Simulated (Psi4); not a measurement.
**H2S (hydrogen sulfide) at wB97M-V/aug-cc-pVTZ**

Aim: the vertical singlet–triplet gap of H2S (hydrogen sulfide) at wB97M-V/aug-cc-pVTZ, from 2 runs. 

The calculation is run with Psi4 1.11.

1 further run of the same task is left out (set aside as unsound or not needed).

**What was measured.**

From NIST CCCBDB, for the gas: dipole moment 0.97 D.

How close the calculation comes is told below.

## Step 1: The structure to begin with

H2S: 3 atoms, total charge 0, spin state singlet. SMILES: `S`. The coordinates come from a PBE0-D4/def2-TZVP relaxation.

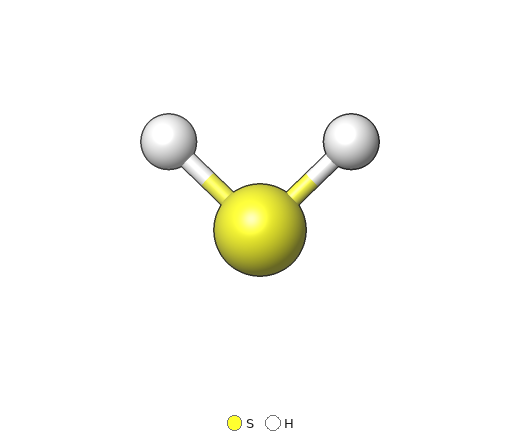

The structure, seen from a chosen angle (sulfur yellow, hydrogen white).

## Step 2: The energy at wB97M-V/aug-cc-pVTZ

Contents of run.py:

```python
import numpy as np
from ase.calculators.psi4 import Psi4
from ase import Atoms

atoms = Atoms(['S', 'H', 'H'], positions=[
    [0.495500, -0.280600, 0.243900],
    [0.097900, 0.997700, 0.162400],
    [-0.593400, -0.717100, -0.406300],
])
calc = Psi4(atoms=atoms, method='wb97m-v', basis='aug-cc-pVTZ', memory='1600MB', num_threads=1, charge=0, multiplicity=1, label='psi4-calc')
calc.psi4.set_options({'puream': True, 'e_convergence': 1e-09, 'd_convergence': 1e-08, 'scf_type': 'pk', 'dft_radial_points': 99, 'dft_spherical_points': 590})
atoms.calc = calc

print(f'energy: {atoms.get_potential_energy():.6f} eV')
```

On the command line:

```
python run.py
```

psi4-calc.dat:

```text
[...]
  Running in c1 symmetry.
[...]
  Nuclear repulsion =   12.899079478906824
[...]
  Multiplicity = 1
[...]
  Nalpha       = 9
  Nbeta        = 9
[...]
    Number of basis functions: 96
[...]
   @RKS iter   1:  -399.33953011946681   -2.20953e-01   2.96773e-03 ADIIS/DIIS
[...]
   @RKS iter   9:  -399.37992427944340   -1.12550e-11   4.93055e-09 DIIS
[...]
    Orbital Energies [Eh]
    ---------------------
    Doubly Occupied:
       1A    -89.212158     2A     -8.127465     3A     -6.037568
       4A     -6.034781     5A     -6.029276     6A     -0.863032
       7A     -0.542307     8A     -0.466211     9A     -0.361115
[...]
  @RKS Final Energy:  -399.37992427944340
   => Energetics <=
    Nuclear Repulsion Energy =             12.8990794789068239
    One-Electron Energy =                -576.6286111532054974
    Two-Electron Energy =                 184.4285929273834768
    DFT Exchange-Correlation Energy =     -20.1547109751789044
    Empirical Dispersion Energy =           0.0000000000000000
    VV10 Nonlocal Energy =                  0.0757254426506711
    Total Energy =                       -399.3799242794434008
[...]
 Multipole Moments:
 ------------------------------------------------------------------------------------
     Multipole            Electronic (a.u.)      Nuclear  (a.u.)        Total (a.u.)
 ------------------------------------------------------------------------------------
 L = 1.  Multiply by 2.5417464519 to convert [e a0] to [Debye]
 Dipole X            :          0.9974957           -1.3097405           -0.3122448
 Dipole Y            :         -0.5648649            0.7417017            0.1768368
 Dipole Z            :          0.4909989           -0.6446936           -0.1536948
 Magnitude           :                                                    0.3903718
[...]
```

Standard output:

```text
energy: -10867.681290 eV
```

Run time: 33 s. Hardware: 1 thread of Intel Xeon 6975P-C (Granite Rapids), shared host; peak memory 1.1 GiB.

## Step 3: The triplet, same level

Contents of job.inp:

```
memory 1600 MB

molecule molecule1 {
  0 3
  S
  H 1 1.341186
  H 1 1.341266 2 92.29514
  symmetry c1
}

set basis aug-cc-pVTZ
set reference uks
set puream true
set e_convergence 1e-09
set d_convergence 1e-08
set scf_type pk
set dft_radial_points 99
set dft_spherical_points 590
set maxiter 200

energy_value = energy('wb97m-v')
print_variables()
```

On the command line:

```
psi4 -i job.inp -o job.out -n 1
```

job.out:

```text
[...]
  Running in c1 symmetry.
[...]
  Nuclear repulsion =   12.899079526701611
[...]
  Multiplicity = 3
[...]
  Nalpha       = 10
  Nbeta        = 8
[...]
    Number of basis functions: 96
[...]
   @UKS iter   1:  -399.15032755340030   -3.17501e-02   1.66216e-03 ADIIS/DIIS
[...]
   @UKS iter  16:  -399.16313394655117    4.54747e-13   2.68527e-09 DIIS
[...]
   @S^2 Observed:                2.002538419E+00
[...]
    Orbital Energies [Eh]
    ---------------------
    Alpha Occupied:
       1A    -89.344298     2A     -8.258587     3A     -6.174790
       4A     -6.164184     5A     -6.160957     6A     -0.982680
       7A     -0.632497     8A     -0.570775     9A     -0.504616
      10A     -0.161705
    Alpha Virtual:
      11A      0.014080    12A      0.037440    13A      0.045225
      14A      0.053479    15A      0.056184    16A      0.094487
      17A      0.118321    18A      0.140632    19A      0.155085
      20A      0.158267    21A      0.225898    22A      0.252954
      23A      0.279753    24A      0.286325    25A      0.292492
[...]
  @UKS Final Energy:  -399.16313394655117
   => Energetics <=
    Nuclear Repulsion Energy =             12.8990795267016107
    One-Electron Energy =                -574.4883888231549918
    Two-Electron Energy =                 182.4377688436909182
    DFT Exchange-Correlation Energy =     -20.0870577547661391
    Empirical Dispersion Energy =           0.0000000000000000
    VV10 Nonlocal Energy =                  0.0754642609774806
    Total Energy =                       -399.1631339465511132
[...]
 Multipole Moments:
 ------------------------------------------------------------------------------------
     Multipole            Electronic (a.u.)      Nuclear  (a.u.)        Total (a.u.)
 ------------------------------------------------------------------------------------
 L = 1.  Multiply by 2.5417464519 to convert [e a0] to [Debye]
 Dipole X            :          1.6424588           -1.1808282            0.4616306
 Dipole Y            :          1.5803452           -1.1343791            0.4459661
 Dipole Z            :          0.0000000            0.0000000            0.0000000
 Magnitude           :                                                    0.6418634
[...]
```

Wall time 62 s (1 thread of Intel Xeon 6975P-C (Granite Rapids), shared host); peak memory 1 GiB.

## Step 4: Summary of results

At wB97M-V/aug-cc-pVTZ:

| quantity | value |
| --- | --- |
| singlet: total energy | -399.37992 Eh |
| singlet: dipole moment | 0.99 D |
| singlet: HOMO energy | -9.83 eV |
| singlet: LUMO energy | 0.28 eV |
| singlet: HOMO–LUMO gap | 10.10 eV |
| triplet: total energy | -399.16313 Eh |
| triplet: dipole moment | 1.63 D |
| triplet: HOMO energy (highest over α and β) | -4.40 eV |
| triplet: ⟨S²⟩ | 2.003 |
| vertical energy of the triplet above the singlet | 5.899 eV |

**Reading.** At this shape the triplet lies 5.90 eV (569 kJ/mol) above the singlet. At wB97M-V/aug-cc-pVTZ: Experiment gives 0.97 D for the dipole moment (NIST CCCBDB), so the computed value is 0.02 D (2.3 %) too high.
